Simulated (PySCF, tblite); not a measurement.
# C₂H₄O₂: changes of charge, electronic excitations, EPR parameters, part 1 of 3

Aim: compute the changes of charge, electronic excitations, EPR parameters of C₂H₄O₂ (`COC=O`).

Computed with tblite 0.8.0 and PySCF 2.14.0 and routines of our own; the level stands in each step. Atoms count from 0.

**What is known from experiment.**

Raman jet spectroscopy of methyl methanoate diluted in helium and cooled in a supersonic expansion gives most of the fundamentals considered here [2]. The C=O stretch ν5 lies at 1755 cm⁻¹ [2]. In the CH₃ bending region, the symmetric bend ν6 is at 1465 cm⁻¹, the asymmetric bend ν7 at 1452 ± 4 cm⁻¹ and the umbrella mode ν8 at 1438 cm⁻¹ [2]. The in-plane C–H bend ν9 follows at 1370 cm⁻¹ and its out-of-plane counterpart ν13 at 1024 ± 4 cm⁻¹ [2]. The out-of-phase C–O/O–C stretch, mixed with in-plane CH₃ wagging, is at 1210 cm⁻¹ (ν10), the in-phase stretch at 928 cm⁻¹ (ν14), and the out-of-plane CH₃ wag, which may overlap ν11, at 1167 cm⁻¹ (ν12) [2]. Of the skeletal modes, ν15, which combines O=C–O and C–O–C bending with opposite signs, is at 769 cm⁻¹, and the C–O–C=O torsion ν16 at 332 ± 4 cm⁻¹ [2]. The C–O–C bend ν17 appears as an asymmetric double peak at 312 and 315 cm⁻¹ [2]. The values given with ± 4 cm⁻¹ are for bands without a sharp Q-branch and are mean positions of rotational maxima, not resolved band origins [2].

For the methyl torsion ν18, the jet spectrum gives 132 ± 4 cm⁻¹, again from rotational maxima, in agreement with an earlier infrared value of 130 cm⁻¹ quoted in the same work [2]. The very low barrier of this torsion in methyl esters, about 5 kJ mol⁻¹, leads the source to regard the mode as unsuitable for benchmarking harmonic calculations [2]. In an argon matrix at 11 K, formed by recondensing irradiated methanol ice, the C=O stretch is found at 1746.7 cm⁻¹ [1]. This is about 8 cm⁻¹ below the jet value, a difference that may reflect the argon environment. A harmonic calculation omits the anharmonicity that lowers the measured C=O fundamental, typically by roughly 30 cm⁻¹.

Sources

[1] "VIZSLA -- Versatile Ice Zigzag Sublimation Setup for Laboratory Astrochemistry" (2021, arXiv:2107.00445)
[2] "Quantifying Conformational Isomerism in Chain Molecules by Linear Raman Spectroscopy: The Case of Methyl Esters" (2021, doi:10.3390/molecules26154523)

This is context; the session makes no direct comparison.

## 1. The system as given

8 atoms, charge 0, multiplicity 1; geometry from: start built from the parent or by distance geometry.

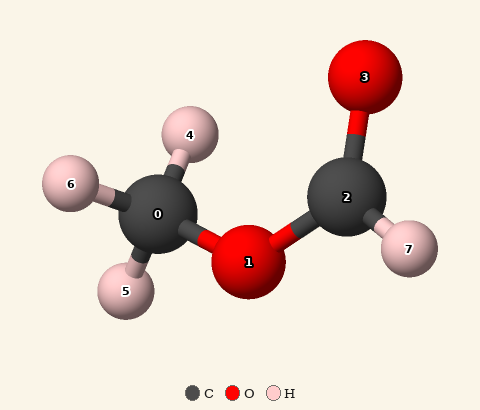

The starting geometry (carbon dark grey, oxygen red, hydrogen pink).

## 2. Geometry optimisation with GFN2-xTB

The job: settings as JSON, then the geometry in Å.

```
{"job": {"kind": "relax", "xc": "GFN2-xTB", "basis": "xTB"}, "charge": 0, "multiplicity": 1}
C     -1.038600    -0.147500     0.153600
O      0.265000    -0.557200     0.301900
C      1.411000     0.080000    -0.146300
O      1.348400     1.179000    -0.821500
H     -1.238800     0.417000    -0.764500
H     -1.715300    -1.048800     0.134800
H     -1.384800     0.466100     1.020700
H      2.371100    -0.369800     0.072200
```

Launch:

```console
> OMP_NUM_THREADS=1 python redox_run.py task.json out
```

One launch serves the whole session: the jobs run in the order shown.

Standard output:

```text
step      E/eV     max force
  0    -392.36987    6.418
  1    -392.66413    6.741
  2    -392.86666    1.742
  3    -392.90553    0.808
  4    -392.94363    0.967
  5    -392.96833    1.052
  6    -392.99028    0.458
  7    -392.99615    0.223
  8    -393.00117    0.360
  9    -393.00431    0.351
 10    -393.00760    0.199
 11    -393.01114    0.193
 12    -393.01591    0.286
 13    -393.02045    0.327
 14    -393.02291    0.199
 15    -393.02365    0.059
 16    -393.02384    0.053
 17    -393.02396    0.051
 18    -393.02403    0.025
 19    -393.02406    0.015
 20    -393.02407    0.014
 21    -393.02408    0.014
 22    -393.02408    0.007
```

Relaxation path:

```csv
step,energy from step 0 (eV),largest force (eV/Å)
0,0.0000,6.4176
1,-0.2943,6.7412
2,-0.4968,1.7419
3,-0.5357,0.8080
4,-0.5738,0.9666
5,-0.5985,1.0525
6,-0.6204,0.4577
7,-0.6263,0.2233
8,-0.6313,0.3602
9,-0.6344,0.3512
10,-0.6377,0.1990
11,-0.6413,0.1931
12,-0.6460,0.2857
13,-0.6506,0.3271
14,-0.6530,0.1987
15,-0.6538,0.0590
16,-0.6540,0.0535
17,-0.6541,0.0512
18,-0.6542,0.0250
19,-0.6542,0.0145
20,-0.6542,0.0144
21,-0.6542,0.0140
22,-0.6542,0.0073
```

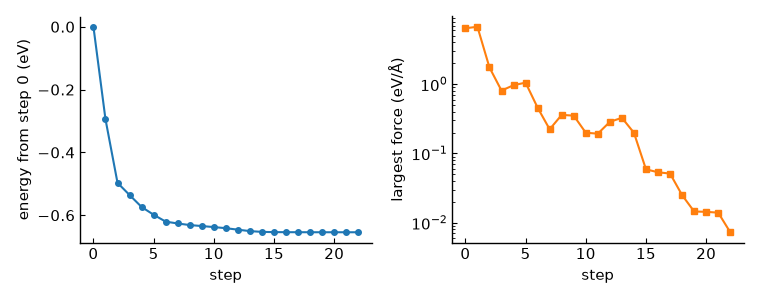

Energy and largest force along the relaxation.

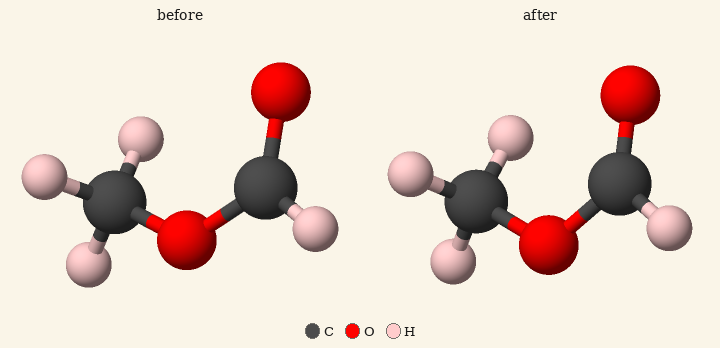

The geometry before (left) and after (right).

Close pairs (by a distance rule), those that changed most:

| bond | before (Å) | after (Å) | change (Å) |
| --- | --- | --- | --- |
| C2–O3 | 1.291 | 1.195 | -0.097 |
| O1–C2 | 1.386 | 1.321 | -0.065 |
| C0–O1 | 1.374 | 1.426 | +0.052 |
| C0–H5 | 1.127 | 1.088 | -0.040 |
| C0–H6 | 1.117 | 1.091 | -0.026 |
| C2–H7 | 1.083 | 1.103 | +0.020 |
| C0–H4 | 1.096 | 1.091 | -0.005 |

The final coordinates are the input of the step that follows.

## 3. Infrared spectrum with GFN2-xTB

The job: settings as JSON, then the geometry in Å.

```
{"job": {"kind": "ir", "xc": "GFN2-xTB", "basis": "xTB"}, "charge": 0, "multiplicity": 1}
C     -1.011728    -0.143472     0.152363
O      0.320340    -0.614610     0.345627
C      1.296336     0.115679    -0.163210
O      1.185470     1.132690    -0.780200
H     -1.075039     0.431093    -0.773387
H     -1.654643    -1.019658     0.109178
H     -1.299519     0.491437     0.992093
H      2.256900    -0.374333     0.068406
```

Standard output:

```text
mode    cm-1     km/mol
  1       4.2      0.38
  2     295.3     15.55
  3     361.3     31.24
  4     739.5     16.05
  5     939.3     11.17
  6     955.5     29.25
  7    1116.0     40.98
  8    1126.8     47.89
  9    1187.5    136.84
 10    1350.5     27.36
 11    1380.9      7.89
 12    1442.0     10.06
 13    1458.1     10.03
 14    1791.7    504.35
 15    2835.0     93.00
 16    2986.8     12.66
 17    2993.7     10.03
 18    3036.1      7.25
ZPE 155.516  H(298)-E 170.662  G(298)-E 81.992 kJ/mol  S 297.40 J/(mol K)
```

The strongest bands and the atoms that carry them (share of the mass-weighted mode):

```
cm⁻¹  km/mol                               atoms
 361    31.2           O1 28 %, H7 27 %, C2 25 %
 956    29.2           C0 39 %, O1 24 %, C2 16 %
1116    41.0           H6 35 %, H4 24 %, C0 18 %
1127    47.9  H5 33 %, C0 20 %, O1 14 %, H6 14 %
1188   136.8           O1 47 %, C2 20 %, H4 11 %
1350    27.4                             H7 86 %
1792   504.4                    C2 60 %, O3 38 %
2835    93.0                             H7 93 %
```

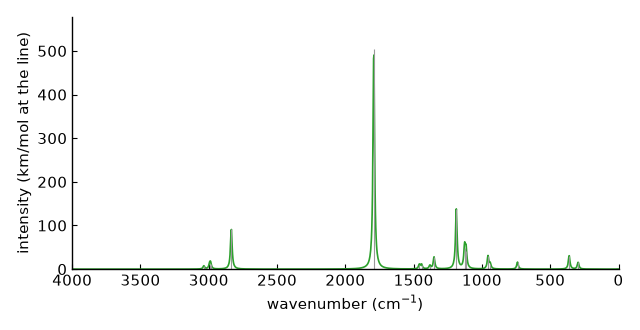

The infrared spectrum from these modes, unscaled. Lines are broadened to a width of 14 cm⁻¹ (Lorentzian).

## 4. Optimising the geometry at PBE0-D3(BJ)/def2-SVP

Settings changed since step 3:

```diff
@@ -1,2 +1,2 @@
-{"job": {"kind": "ir", "xc": "GFN2-xTB", "basis": "xTB"}, "charge": 0, "multiplicity": 1}
+{"job": {"xc": "PBE0", "basis": "def2-SVP", "d3": "d3bj", "grid": 1, "kind": "geom"}, "charge": 0, "multiplicity": 1}
 C     -1.011728    -0.143472     0.152363
```

Standard output:

```text
step   0  E = -228.64129916  max force = 0.009500
step   1  E = -228.64175499  max force = 0.003015
step   2  E = -228.64193471  max force = 0.001725
step   3  E = -228.64207004  max force = 0.003448
step   4  E = -228.64219953  max force = 0.000962
step   5  E = -228.64220676  max force = 0.000397
optimisation converged
```

Wall time 8.7 s (1 thread of Arm Neoverse V1, shared host).

Relaxation path:

```
step  energy from step 0 (eV)  largest force component (eV/Å)
   0                   0.0000                          0.4885
   1                  -0.0124                          0.1550
   2                  -0.0173                          0.0887
   3                  -0.0210                          0.1773
   4                  -0.0245                          0.0495
   5                  -0.0247                          0.0204
```

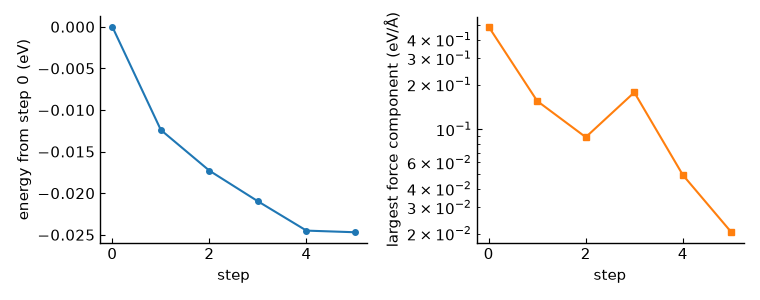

Energy and force, step by step.

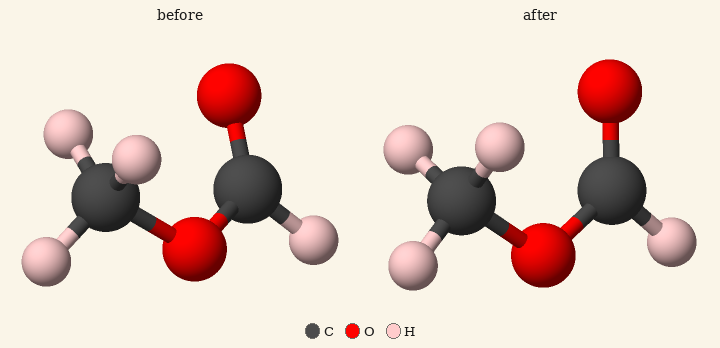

The geometry before (left) and after (right).

Distances of close pairs at the start and the end, largest changes first:

| bond | before (Å) | after (Å) | change (Å) |
| --- | --- | --- | --- |
| C0–H4 | 1.091 | 1.100 | +0.009 |
| C0–H6 | 1.091 | 1.100 | +0.009 |
| O1–C2 | 1.321 | 1.330 | +0.009 |
| C0–H5 | 1.088 | 1.096 | +0.008 |
| C2–H7 | 1.103 | 1.111 | +0.008 |
| C0–O1 | 1.426 | 1.420 | -0.006 |
| C2–O3 | 1.195 | 1.197 | +0.002 |

The next job starts from the end point, and lists it.

| at the end point | value |
| --- | --- |
| point group (found at 0.08 Å tolerance) | Cs |
| rotational constants (GHz, main isotopes) | 20.422, 6.929, 5.349 |
| dipole moment (D) | 1.83 |

## 5. Harmonic vibrations (C₂H₄O₂): PBE0-D3(BJ)/def2-SVP

The job: settings as JSON, then the geometry in Å.

```
{"job": {"xc": "PBE0", "basis": "def2-SVP", "d3": "d3bj", "grid": 2, "kind": "hessian"}, "charge": 0, "multiplicity": 1}
C     -1.003437    -0.178826     0.070846
O      0.310246    -0.710336     0.158727
C      1.300214     0.143893    -0.082847
O      1.169207     1.299903    -0.364337
H     -1.201063     0.210995    -0.938939
H     -1.686596    -1.005008     0.298957
H     -1.143243     0.640248     0.791967
H      2.271438    -0.385236     0.017687
```

Standard output:

```text
coarse grid: 6824 points
cycle   1  E = -228.4695136825  dE =  5.743e-01  |g| = 8.168e-01  |ddm| = 2.823e+00
cycle   2  E = -228.1502878115  dE =  3.192e-01  |g| = 1.521e+00  |ddm| = 1.701e+00
cycle   3  E = -228.5878652641  dE = -4.376e-01  |g| = 2.380e-01  |ddm| = 1.243e+00
cycle   4  E = -228.5978661274  dE = -1.000e-02  |g| = 7.718e-02  |ddm| = 2.128e-01
cycle   5  E = -228.5989389586  dE = -1.073e-03  |g| = 9.385e-03  |ddm| = 4.963e-02
cycle   6  E = -228.5989580378  dE = -1.908e-05  |g| = 2.781e-03  |ddm| = 1.003e-02
cycle   7  E = -228.5989596256  dE = -1.588e-06  |g| = 5.870e-04  |ddm| = 2.668e-03
final grid: 66320 points
cycle   8  E = -228.6422241755  dE = -5.240e-06  |g| = 1.035e-02  |ddm| = 1.732e-02
cycle   9  E = -228.6421985405  dE =  2.564e-05  |g| = 1.569e-02  |ddm| = 1.673e-02
cycle  10  E = -228.6422441353  dE = -4.559e-05  |g| = 1.892e-03  |ddm| = 1.058e-02
cycle  11  E = -228.6422448199  dE = -6.846e-07  |g| = 2.823e-04  |ddm| = 1.356e-03
cycle  12  E = -228.6422448356  dE = -1.563e-08  |g| = 7.098e-05  |ddm| = 2.634e-04
cycle  13  E = -228.6422448367  dE = -1.092e-09  |g| = 1.348e-05  |ddm| = 6.541e-05
cycle  14  E = -228.6422448367  dE = -3.911e-11  |g| = 3.337e-06  |ddm| = 1.531e-05
converged SCF energy = -228.6422448367

mode    cm-1
  1     120.3
  2     301.4
  3     356.2
  4     797.4
  5     993.3
  6    1051.1
  7    1175.6
  8    1192.8
  9    1285.2
 10    1402.4
 11    1458.3
 12    1459.5
 13    1474.0
 14    1886.9
 15    3061.9
 16    3068.4
 17    3163.8
 18    3207.1
ZPE 164.221  H(298)-E 178.573  G(298)-E 93.917 kJ/mol  S 283.94 J/(mol K)
```

Run time: 39 s. Hardware: 1 thread of Arm Neoverse V1, shared host; peak memory 1.2 GiB.

Zero-point energy 164.22 kJ/mol (xTB gave 155.52).

## 6. Single point (C₂H₄O₂): wB97X-D3(BJ)/ma-def2-TZVP

Geometry: PBE0-D3(BJ)/def2-SVP.

Settings changed since step 5:

```diff
@@ -1,2 +1,2 @@
-{"job": {"xc": "PBE0", "basis": "def2-SVP", "d3": "d3bj", "grid": 2, "kind": "hessian"}, "charge": 0, "multiplicity": 1}
+{"job": {"kind": "sp", "xc": "wB97X", "basis": "ma-def2-TZVP", "d3": "d3bj", "grid": 2}, "charge": 0, "multiplicity": 1}
 C     -1.003437    -0.178826     0.070846
```

Standard output:

```text
coarse grid: 6824 points
cycle   1  E = -229.0712414972  dE =  6.709e-01  |g| = 8.878e-01  |ddm| = 1.946e+00
cycle   2  E = -229.0017091489  dE =  6.953e-02  |g| = 1.154e+00  |ddm| = 1.103e+00
cycle   3  E = -229.2203521791  dE = -2.186e-01  |g| = 1.141e-01  |ddm| = 6.121e-01
cycle   4  E = -229.2220872996  dE = -1.735e-03  |g| = 5.837e-02  |ddm| = 7.530e-02
cycle   5  E = -229.2226665280  dE = -5.792e-04  |g| = 7.880e-03  |ddm| = 3.468e-02
cycle   6  E = -229.2226858987  dE = -1.937e-05  |g| = 2.647e-03  |ddm| = 1.089e-02
cycle   7  E = -229.2226886813  dE = -2.783e-06  |g| = 8.560e-04  |ddm| = 4.244e-03
final grid: 66320 points
cycle   8  E = -229.2216452449  dE = -3.012e-05  |g| = 5.723e-03  |ddm| = 2.553e-02
cycle   9  E = -229.2216446468  dE =  5.981e-07  |g| = 6.035e-03  |ddm| = 4.906e-03
cycle  10  E = -229.2216501645  dE = -5.518e-06  |g| = 3.620e-04  |ddm| = 2.614e-03
cycle  11  E = -229.2216501811  dE = -1.666e-08  |g| = 2.698e-04  |ddm| = 3.163e-04
cycle  12  E = -229.2216501934  dE = -1.225e-08  |g| = 5.740e-05  |ddm| = 1.758e-04
cycle  13  E = -229.2216501942  dE = -7.938e-10  |g| = 2.048e-05  |ddm| = 5.100e-05
converged SCF energy = -229.2216501942
```

Run time: 6.2 s. Hardware: 1 thread of Arm Neoverse V1, shared host; peak memory 0.61 GiB.

Orbitals, density, ELF and potential are computed afterwards from the orbital file.

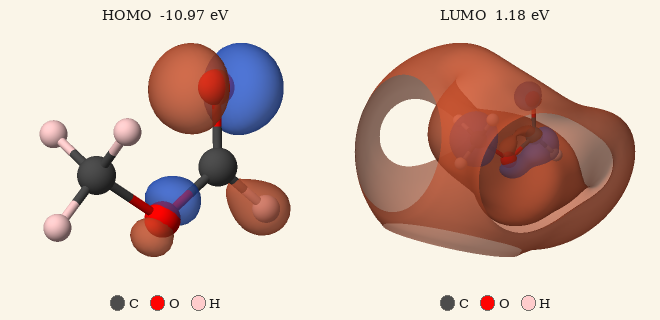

Frontier orbitals at wB97X/ma-def2-TZVP; each surface holds 70 % of the orbital's density, blue and red mark the sign. The LUMO is diffuse and is cut off by the edge of the grid.

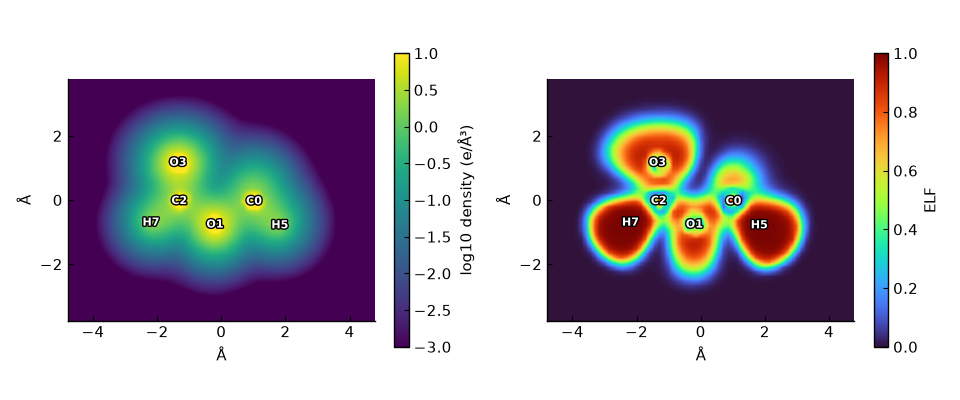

Density (left) and ELF (right) in a plane through or near 6 of the atoms.

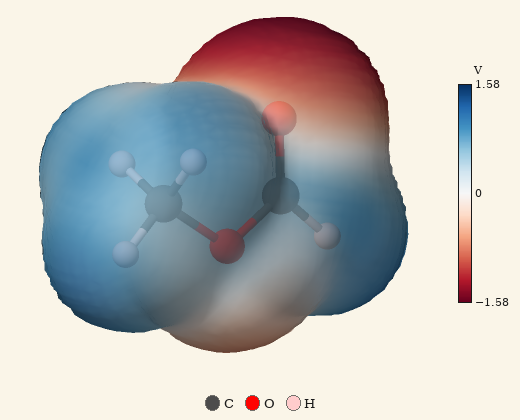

The potential that a unit positive charge feels on the 0.002 e/bohr³ surface, from the 1st to the 99th percentile, from -1.58 V near O3 to 1.21 V near H7.

## 7. Single point (C₂H₄O₂+ (doublet)): wB97X-D3(BJ)/ma-def2-TZVP

Geometry: PBE0-D3(BJ)/def2-SVP, that of another charge or spin state.

Settings changed since step 6:

```diff
@@ -1,2 +1,2 @@
-{"job": {"kind": "sp", "xc": "wB97X", "basis": "ma-def2-TZVP", "d3": "d3bj", "grid": 2}, "charge": 0, "multiplicity": 1}
+{"job": {"kind": "sp", "xc": "wB97X", "basis": "ma-def2-TZVP", "d3": "d3bj", "grid": 2}, "charge": 1, "multiplicity": 2}
 C     -1.003437    -0.178826     0.070846
```

Standard output:

```text
final grid: 66320 points
cycle   1  E = -228.8134273293  dE = -1.145e-09  |g| = 2.801e-05  |ddm| = 3.661e-05
converged SCF energy = -228.8134273293
```

It took 22 s on 1 thread of Arm Neoverse V1, shared host; peak memory 0.61 GiB.

## 8. Relaxing the molecule with GFN2-xTB

This step treats C₂H₄O₂+ (doublet), labelled `C[O+]C=O` (the label fixes atoms and charge, not where charge and spin sit).

The job: settings as JSON, then the geometry in Å.

```
{"job": {"kind": "relax", "xc": "GFN2-xTB", "basis": "xTB"}, "charge": 1, "multiplicity": 2}
C     -0.987200    -0.184900     0.065600
O      0.299500    -0.701700     0.135700
C      1.317700     0.136300    -0.079700
O      1.166700     1.314500    -0.384900
H     -1.204300     0.207200    -0.927600
H     -1.697600    -1.006700     0.290200
H     -1.142800     0.646100     0.781000
H      2.282900    -0.376200     0.022700
```

Standard output:

```text
step      E/eV     max force
  0    -377.26522    3.025
  1    -377.30068    3.291
  2    -377.36418    0.584
  3    -377.37307    0.507
  4    -377.39698    0.318
  5    -377.40233    0.343
  6    -377.41490    0.355
  7    -377.42487    0.454
  8    -377.43668    0.449
  9    -377.44711    0.275
 10    -377.45272    0.221
 11    -377.45585    0.168
 12    -377.45830    0.163
 13    -377.46055    0.132
 14    -377.46267    0.150
 15    -377.46459    0.120
 16    -377.46649    0.120
 17    -377.46857    0.139
 18    -377.47034    0.144
 19    -377.47163    0.112
 20    -377.47287    0.105
 21    -377.47449    0.151
 22    -377.47701    0.208
 23    -377.48006    0.191
 24    -377.48281    0.130
 25    -377.48447    0.130
 26    -377.48576    0.108
 27    -377.48764    0.158
 28    -377.49029    0.163
 29    -377.49277    0.129
 30    -377.49551    0.302
 31    -377.49839    0.246
 32    -377.50297    0.173
 33    -377.50567    0.267
 34    -377.50982    0.390
 35    -377.51256    0.393
 36    -377.51630    0.260
 37    -377.51895    0.233
 38    -377.52081    0.276
 39    -377.52186    0.100
 40    -377.52259    0.071
 41    -377.52362    0.106
 42    -377.52412    0.100
 43    -377.52454    0.062
 44    -377.52466    0.027
 45    -377.52470    0.012
 46    -377.52470    0.009
```

The steps of the relaxation: (not every step is listed)

| step | energy from step 0 (eV) | largest force (eV/Å) |
| --- | --- | --- |
| 0 | 0.0000 | 3.0255 |
| 1 | -0.0355 | 3.2912 |
| 2 | -0.0990 | 0.5839 |
| 3 | -0.1078 | 0.5068 |
| 4 | -0.1318 | 0.3182 |
| 5 | -0.1371 | 0.3433 |
| 6 | -0.1497 | 0.3555 |
| 7 | -0.1596 | 0.4543 |
| 8 | -0.1715 | 0.4490 |
| 11 | -0.1906 | 0.1684 |
| 14 | -0.1975 | 0.1501 |
| 17 | -0.2034 | 0.1388 |
| 20 | -0.2077 | 0.1050 |
| 23 | -0.2148 | 0.1906 |
| 26 | -0.2205 | 0.1075 |
| 29 | -0.2276 | 0.1286 |
| 32 | -0.2378 | 0.1734 |
| 35 | -0.2473 | 0.3930 |
| 38 | -0.2556 | 0.2757 |
| 41 | -0.2584 | 0.1064 |
| 42 | -0.2589 | 0.1001 |
| 43 | -0.2593 | 0.0621 |
| 44 | -0.2594 | 0.0273 |
| 45 | -0.2595 | 0.0121 |
| 46 | -0.2595 | 0.0086 |

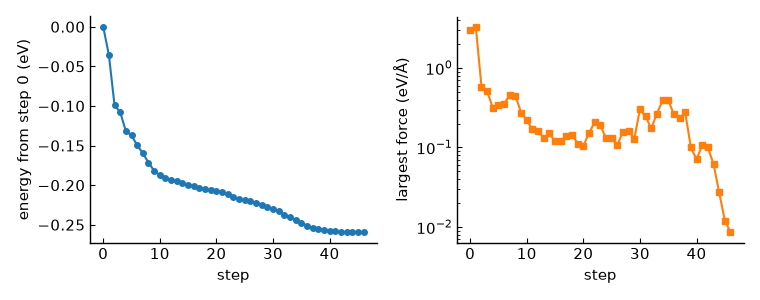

Energy and force, step by step.

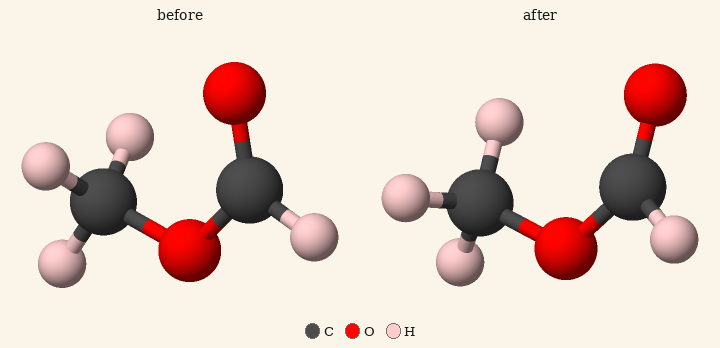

The geometry before (left) and after (right).

Close pairs (by a distance rule), those that changed most:

```csv
bond,before (Å),after (Å),change (Å)
C2–O3,1.226,1.183,-0.043
C2–H7,1.098,1.140,+0.042
O1–C2,1.336,1.303,-0.033
C0–O1,1.388,1.402,+0.013
C0–H4,1.090,1.098,+0.008
C0–H5,1.109,1.104,-0.005
C0–H6,1.108,1.106,-0.001
```

The next job starts from the end point, and lists it.

(Continued in part 2 of 3.)
